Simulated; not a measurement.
Run report: GdH₂ClO₂, single-point calculation (part 1 of 2)

System: GdH₂ClO₂ (P2₁/m, 12 atoms in the cell).
Method: DFT PBEsol, scalar-relativistic, plane waves, PAW, spin-polarised.

The structure derives from an entry of the Crystallography Open Database. Figures and captions count atoms from 1; the log counts them from 0 in places.

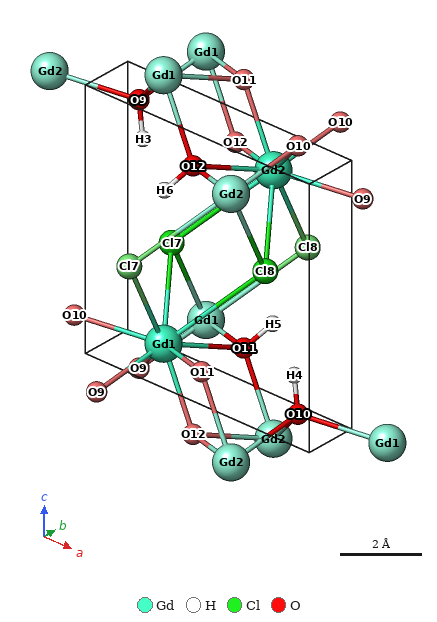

Figure 1. The structure (ball-and-stick view of the cell of the calculation, seen slightly off an axis; neighbours outside the cell are drawn fainter; atoms are numbered from 1 in the order of the input). An atom can appear more than once, as a periodic image.

Key numbers:

- outcome: converged
- space group (tolerance 0.01 Å): P2₁/m (11)
- electrons treated: 78
- free energy: −22898.7584 eV
- Fermi energy: 7.665 eV
- gap on the k-point mesh: 3.03 eV
- net moment of the cell: 14.00 μB
- integrated absolute moment: 14.03 μB
- pressure: −3.81 GPa
- largest force (length of the vector): 0.262 eV/Å
- hardware: 8 threads of Arm Neoverse V2, 24 GiB of memory available, shared host
- wall time: 13 s (CPU time 98 s)
- peak memory: 1.1 GiB

The electronic state found may not be the lowest one. Semilocal DFT without U tends to delocalise the f electrons of such compounds and to underestimate the gap.

The input:
```yaml
crystal:
  lattice:
    - [6.20053225, 0.0, 0.0]
    - [0.0, 3.76948215, 0.0]
    - [-2.42952505, 0.0, 6.30444635]
  atoms:
    - { symbol: Gd, position: [0.3019, 0.25, 0.12583], spin: 7.0 }
    - { symbol: Gd, position: [0.6981, 0.75, 0.87417], spin: 7.0 }
    - { symbol: H, position: [0.1141, 0.75, 0.7757] }
    - { symbol: H, position: [0.8859, 0.25, 0.2243] }
    - { symbol: H, position: [0.6942, 0.75, 0.301] }
    - { symbol: H, position: [0.3058, 0.25, 0.699] }
    - { symbol: Cl, position: [0.2433, 0.75, 0.436] }
    - { symbol: Cl, position: [0.7567, 0.25, 0.564] }
    - { symbol: O, position: [0.0975, 0.75, 0.9151] }
    - { symbol: O, position: [0.9025, 0.25, 0.0849] }
    - { symbol: O, position: [0.5661, 0.75, 0.1631] }
    - { symbol: O, position: [0.4339, 0.25, 0.8369] }
basis:
  ecutwfc: 420
kpoints:
  mp_grid: { grid: [4, 6, 4] }
hamiltonian:
  xc: pbesol
scf:
  occupations: { method: gaussian, width: 0.1 }
  lower_state_search: "off"
output:
  forces: true
  stress: true
  eigenvalues: true
  populations: true
  hubbard: { sites: [{ species: Gd, l: f }] }
magnetization:
  spin_polarized: true
```

Launched with:
```bash
dft run input.yaml --threads 8 --pin off --max-ram 14336MiB --backend cpu --events-out ev --progress --plain --runs-dir out
```

Output:
```
Gd: projections on atomic orbitals take those of the free atom [Kr 4d10] 4f7 5s2 5p6 5d1 6s2, of charge +0.00 (hamiltonian.pseudopotentials.projection_atoms); the dataset's partial waves leave at most 2.5e-4 of an orbital's norm unspanned inside its sphere
Engine: dft, aarch64-unknown-linux-gnu
Pseudopotentials: kind: paw
Pseudopotential: Gd, paw, valence charge 18, recommended cutoff 420 eV (normal), Gd.paw
Pseudopotential: H, paw, valence charge 1, recommended cutoff 420 eV (normal), H.paw
Pseudopotential: Cl, paw, valence charge 7, recommended cutoff 420 eV (normal), Cl.paw
Pseudopotential: O, paw, valence charge 6, recommended cutoff 420 eV (normal), O.paw
Functional definition: PBEsol
  exchange = pbesol_x
  correlation = pbesol_c
Crystal: 12 atoms, lattice volume = 147.353 Å³
Basis set: ecut = 420 eV, 2877 PW (Γ), exchange–correlation on 90×54×96 points (8 copies of the dense FFT grid, shifted against one another)
Bands: 58, of which v1, the nominal top of the filled ones, is band 39 counted from 1 (38 counted from 0)
Symmetry: 4 space group operations
Space group: P21/m (ITA 11), of the structure as read, at distance tolerance 5.3e-5 Å
Magnetic group: BNS 11.50 (UNI 57), of the structure as read, at distance tolerance 5.3e-5 Å
k-points: 40 of 96
Non-local potential: Gd, projectors of the file, l = 0: 3, l = 1: 2, l = 2: 2, l = 3: 3
Non-local potential: H, projectors of the file, l = 0: 2, l = 1: 1
Non-local potential: Cl, projectors of the file, l = 0: 2, l = 1: 2, l = 2: 2
Non-local potential: O, projectors of the file, l = 0: 2, l = 1: 2, l = 2: 1
PAW form: soft (Blöchl's): semilocal exchange-correlation on the pseudo side does not see the compensation charge
PAW frozen core: Gd, regenerated for the run's functional, and the local potential with it (the file was generated under x = pbe(κ = 0.804, μ = 0.2195149727645171), c = pbe(β = 0.06672455060314922))
PAW frozen core: Cl, regenerated for the run's functional, and the local potential with it (the file was generated under x = pbe(κ = 0.804, μ = 0.2195149727645171), c = pbe(β = 0.06672455060314922))
PAW frozen core: O, regenerated for the run's functional, and the local potential with it (the file was generated under x = pbe(κ = 0.804, μ = 0.2195149727645171), c = pbe(β = 0.06672455060314922))
PAW one-centre angular grid: Gd, 590 points (default); XC on 64 Gauss nodes
PAW one-centre angular grid: H, 110 points (default); XC on 64 Gauss nodes
PAW one-centre angular grid: Cl, 110 points (default); XC on 64 Gauss nodes
PAW one-centre angular grid: O, 110 points (default); XC on 64 Gauss nodes
Initial density: superposition of atomic densities (chi_scale 0.1, normalization cell, long waves kept (reshape's long-wave potential 0.06 eV rms))
Starting moments: Σ|m| = 14 μB on 2 of 12 sites
Initial wavefunctions: pseudopotential atomic-orbital guess
Functional: x = pbesol(κ = 0.804, μ = 0.12345679012345678), c = pbesol(β = 0.046)
SCF iter   1: F=—  HF=-22946.549339 eV  |F-HF|=—  |Δ(HF+E_count)|=         —  Δρ=5.73e-1 (↑2.16e-1 ↓5.73e-1)  dr2=1.30e3  dr2_m=5.39e1  M=1.176 μB ∫|m|=1.214 μB  β_m=0.02  ethr=3.10e-3  ⟨swp⟩=6.0  Hψ=16843  notcnv=0
Mixer restart at iter 1: flushing history
preconditioner: auto → Kerker (q_TF=auto, 2.454 Å⁻¹)  [metal: Δε(μ)=0.008 eV  Ē_g=13.125 eV  σ=0.100 eV  W_gap=0.04  n_scr=36 (ndim 8)  ℏωp=26.3 eV  f_vac=0.000  D(μ)=5.13/eV (n_scr^D=36)]
spin=Collinear: Kerker preconditioning applied to the charge; magnetization (m = ρ↑ − ρ↓) channel mixes plain (no charge-response kernel on spin).
SCF iter   2: F=—  HF=-22918.070152 eV  |F-HF|=—  |Δ(HF+E_count)|=    2.85e1  Δρ=4.84e-1 (↑2.05e-1 ↓4.84e-1)  dr2=1.06e3  dr2_m=3.51e1  M=2.000 μB ∫|m|=2.241 μB  β_m=0.03  ethr=3.10e-3  ⟨swp⟩=2.2  Hψ=8786  notcnv=0  defer=960
Mixer restart at iter 2: flushing history
SCF iter   3: F=—  HF=-22899.485584 eV  |F-HF|=—  |Δ(HF+E_count)|=    1.86e1  Δρ=1.74e-1 (↑1.74e-1 ↓1.06e-1)  dr2=1.78e2  dr2_m=9.26e0  M=10.071 μB ∫|m|=10.178 μB  β_m=0.09  ethr=3.10e-3  ⟨swp⟩=2.5  Hψ=8911  notcnv=0  defer=960
Mixer restart at iter 3: flushing history
SCF iter   4: F=—  HF=-22897.903640 eV  |F-HF|=—  |Δ(HF+E_count)|=    1.58e0  Δρ=1.99e-1 (↑1.48e-1 ↓1.99e-1)  dr2=1.02e1  dr2_m=3.99e1  M=14.000 μB ∫|m|=14.406 μB  β_m=0.22  ethr=3.10e-3  ⟨swp⟩=4.2  Hψ=10244  notcnv=0  defer=552
Mixer restart at iter 4: flushing history
SCF iter   5: F=—  HF=-22896.499623 eV  |F-HF|=—  |Δ(HF+E_count)|=    1.40e0  Δρ=1.59e-1 (↑1.17e-1 ↓1.59e-1)  dr2=9.36e0  dr2_m=2.49e1  M=14.000 μB ∫|m|=14.249 μB  β_m=0.38  ethr=3.10e-3  ⟨swp⟩=2.8  Hψ=8481  notcnv=0  defer=528
Mixer restart at iter 5: flushing history
SCF iter   6: F=—  HF=-22894.422275 eV  |F-HF|=—  |Δ(HF+E_count)|=    2.08e0  Δρ=1.02e-1 (↑7.61e-2 ↓1.02e-1)  dr2=8.71e0  dr2_m=9.97e0  M=14.000 μB ∫|m|=14.073 μB  β_m=0.74  ethr=3.10e-3  ⟨swp⟩=2.5  Hψ=8698  notcnv=0  defer=557
Mixer restart at iter 6: flushing history
SCF iter   7: F=—  HF=-22892.438986 eV  |F-HF|=—  |Δ(HF+E_count)|=    1.98e0  Δρ=3.49e-2 (↑2.89e-2 ↓3.49e-2)  dr2=7.92e0  dr2_m=7.84e-1  M=13.982 μB ∫|m|=13.984 μB  β_m=0.30  ethr=3.10e-3  ⟨swp⟩=2.6  Hψ=9162  notcnv=0  defer=545
Mixer restart at iter 7: flushing history
spin-set hold released at iteration 7 (site moments contracting): the magnetisation degrees of freedom join the quasi-Newton model from the next iteration; the mixer history was flushed
SCF iter   8: F=—  HF=-22895.889759 eV  |F-HF|=—  |Δ(HF+E_count)|=    3.45e0  Δρ=3.21e-2 (↑2.26e-2 ↓3.21e-2)  dr2=4.64e0  dr2_m=6.42e-1  M=14.000 μB ∫|m|=14.003 μB  β_m=0.65  ethr=3.10e-3  ⟨swp⟩=2.7  Hψ=6806  notcnv=0  defer=406
SCF iter   9: F=—  HF=-22899.280222 eV  |F-HF|=—  |Δ(HF+E_count)|=    3.39e0  Δρ=1.53e-2 (↑4.75e-3 ↓1.53e-2)  dr2=1.32e0  dr2_m=6.52e-2  M=14.000 μB ∫|m|=14.002 μB  β_m=0.63  ethr=3.10e-3  ⟨swp⟩=2.9  Hψ=9904  notcnv=0  defer=411
SCF iter  10: F=—  HF=-22898.917341 eV  |F-HF|=—  |Δ(HF+E_count)|=   3.63e-1  Δρ=6.35e-3 (↑6.35e-3 ↓4.56e-3)  dr2=5.71e-1  dr2_m=1.31e-2  M=14.000 μB ∫|m|=14.033 μB  β_m=0.65  ethr=1.69e-3  ⟨swp⟩=3.5  Hψ=9477  notcnv=0  defer=658
SCF iter  11: F=—  HF=-22898.878165 eV  |F-HF|=—  |Δ(HF+E_count)|=   3.92e-2  Δρ=3.79e-3 (↑3.37e-3 ↓3.79e-3)  dr2=4.02e-1  dr2_m=1.06e-3  M=14.000 μB ∫|m|=14.017 μB  β_m=0.83  ethr=7.32e-4  ⟨swp⟩=2.8  Hψ=6114  notcnv=0  defer=658
SCF iter  12: F=—  HF=-22898.769879 eV  |F-HF|=—  |Δ(HF+E_count)|=   1.08e-1  Δρ=2.24e-3 (↑2.24e-3 ↓2.19e-3)  dr2=5.57e-2  dr2_m=8.91e-5  M=14.000 μB ∫|m|=14.027 μB  β_m=0.80  ethr=5.15e-4  ⟨swp⟩=2.6  Hψ=7129  notcnv=0  defer=658
SCF iter  13: F=—  HF=-22898.759959 eV  |F-HF|=—  |Δ(HF+E_count)|=   9.92e-3  Δρ=1.33e-3 (↑9.09e-4 ↓1.33e-3)  dr2=1.33e-2  dr2_m=1.42e-4  M=14.000 μB ∫|m|=14.026 μB  β_m=0.89  ethr=7.14e-5  ⟨swp⟩=2.1  Hψ=7153  notcnv=0  defer=653
SCF iter  14: F=—  HF=-22898.758699 eV  |F-HF|=—  |Δ(HF+E_count)|=   1.26e-3  Δρ=5.71e-4 (↑2.60e-4 ↓5.71e-4)  dr2=2.01e-3  dr2_m=9.66e-5  M=14.000 μB ∫|m|=14.029 μB  β_m=0.94  ethr=1.71e-5  ⟨swp⟩=2.0  Hψ=6046  notcnv=0  defer=653
SCF iter  15: F=—  HF=-22898.758408 eV  |F-HF|=—  |Δ(HF+E_count)|=   2.91e-4  Δρ=1.60e-4 (↑1.60e-4 ↓1.54e-4)  dr2=4.88e-4  dr2_m=3.31e-6  M=14.000 μB ∫|m|=14.030 μB  β_m=0.97  ethr=2.58e-6  ⟨swp⟩=2.5  Hψ=7146  notcnv=0  defer=653
SCF iter  16: F=—  HF=-22898.758358 eV  |F-HF|=—  |Δ(HF+E_count)|=   4.99e-5  Δρ=9.12e-5 (↑4.37e-5 ↓9.12e-5)  dr2=5.32e-5  dr2_m=2.50e-6  M=14.000 μB ∫|m|=14.030 μB  β_m=0.99  ethr=6.25e-7  ⟨swp⟩=2.0  Hψ=5987  notcnv=0  defer=653
SCF iter  17: F=—  HF=-22898.758350 eV  |F-HF|=—  |Δ(HF+E_count)|=   7.74e-6  Δρ=1.94e-5 (↑1.94e-5 ↓1.94e-5)  dr2=5.63e-6  dr2_m=2.92e-8  M=14.000 μB ∫|m|=14.030 μB  β_m=0.99  ethr=6.81e-8  ⟨swp⟩=2.2  Hψ=6570  notcnv=0  defer=653
SCF iter  18: F=—  HF=-22898.758351 eV  |F-HF|=—  |Δ(HF+E_count)|=   7.57e-7  Δρ=9.71e-6 (↑9.71e-6 ↓8.59e-6)  dr2=1.19e-6  dr2_m=5.49e-9  M=14.000 μB ∫|m|=14.030 μB  β_m=1.00  ethr=7.22e-9  ⟨swp⟩=2.2  Hψ=6297  notcnv=0  defer=653
SCF iter  19: F=—  HF=-22898.758351 eV  |F-HF|=—  |Δ(HF+E_count)|=   2.07e-7  Δρ=7.49e-6 (↑7.49e-6 ↓6.17e-6)  dr2=3.38e-7  dr2_m=4.63e-9  M=14.000 μB ∫|m|=14.030 μB  β_m=0.80  ethr=1.53e-9  ⟨swp⟩=2.0  Hψ=6935  notcnv=0  defer=653
iter 20 met the thresholds in force, and the SCF goes on: an eigenvalue changes by 0.27 meV, over its tolerance of 0.07 meV (output.eigenvalues, Limitations)
SCF iter  20: F=-22898.758351 eV  HF=-22898.758351 eV  |F-HF|=2.13e-8  |Δ(HF+E_count)|=   1.89e-7  Δρ=2.23e-6 (↑2.04e-6 ↓2.23e-6)  dr2=5.25e-8  dr2_m=6.24e-10  M=14.000 μB ∫|m|=14.030 μB  β_m=0.90  ethr=1.28e-10  ⟨swp⟩=14.0  Hψ=26111  notcnv=0
iter 21 met the thresholds in force, and the SCF goes on: an eigenvalue changes by 0.10 meV, over its tolerance of 0.06 meV (output.eigenvalues, Limitations)
SCF iter  21: F=-22898.758351 eV  HF=-22898.758351 eV  |F-HF|=5.55e-9  |Δ(HF+E_count)|=  1.64e-10  Δρ=1.28e-6 (↑1.28e-6 ↓1.24e-6)  dr2=1.23e-8  dr2_m=2.41e-11  M=14.000 μB ∫|m|=14.030 μB  β_m=1.00  ethr=6.73e-11  ⟨swp⟩=2.6  Hψ=14183  notcnv=0
Mixer restart at iter 21: flushing history
SCF iter  22: F=-22898.758351 eV  HF=-22898.758351 eV  |F-HF|=1.91e-8  |Δ(HF+E_count)|=   5.63e-9  Δρ=1.80e-6 (↑1.71e-6 ↓1.80e-6)  dr2=2.16e-8  dr2_m=6.06e-11  M=14.000 μB ∫|m|=14.030 μB  ethr=1.58e-11  ⟨swp⟩=2.2  Hψ=15555  notcnv=0
SCF 1 converged in 22 iterations: F = -22898.758351 eV  dr2 = 2.16e-8
  greatest PAW one-centre occupation: 0.998 electrons in one spin orbital (limit 2), on the Gd atom at site 1 (counted from 0), in its partial waves of l = 0
```

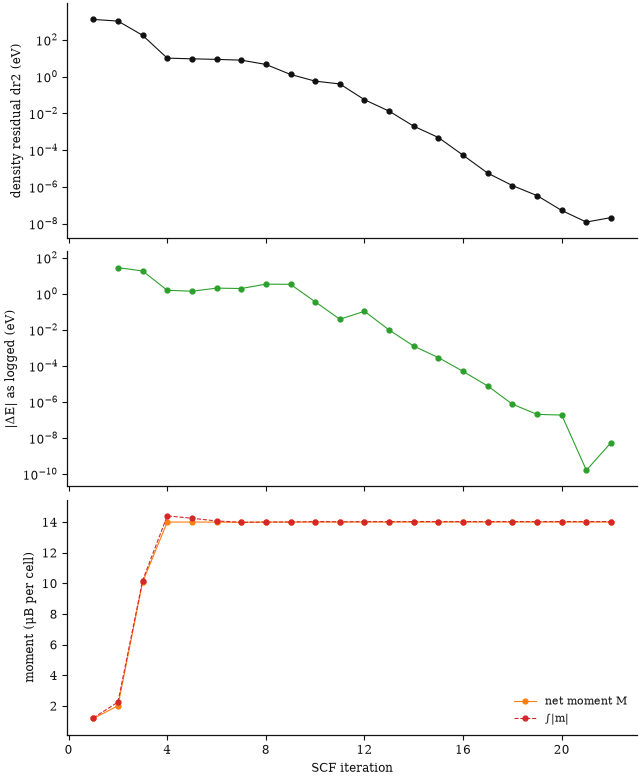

Figure 2. Convergence of the self-consistent field: density residual dr2, size of the energy change and magnetic moment against the SCF iteration. The residual falls almost steadily, with no more than small rises. The net moment goes from 1.2 to 14.0 μB per cell.
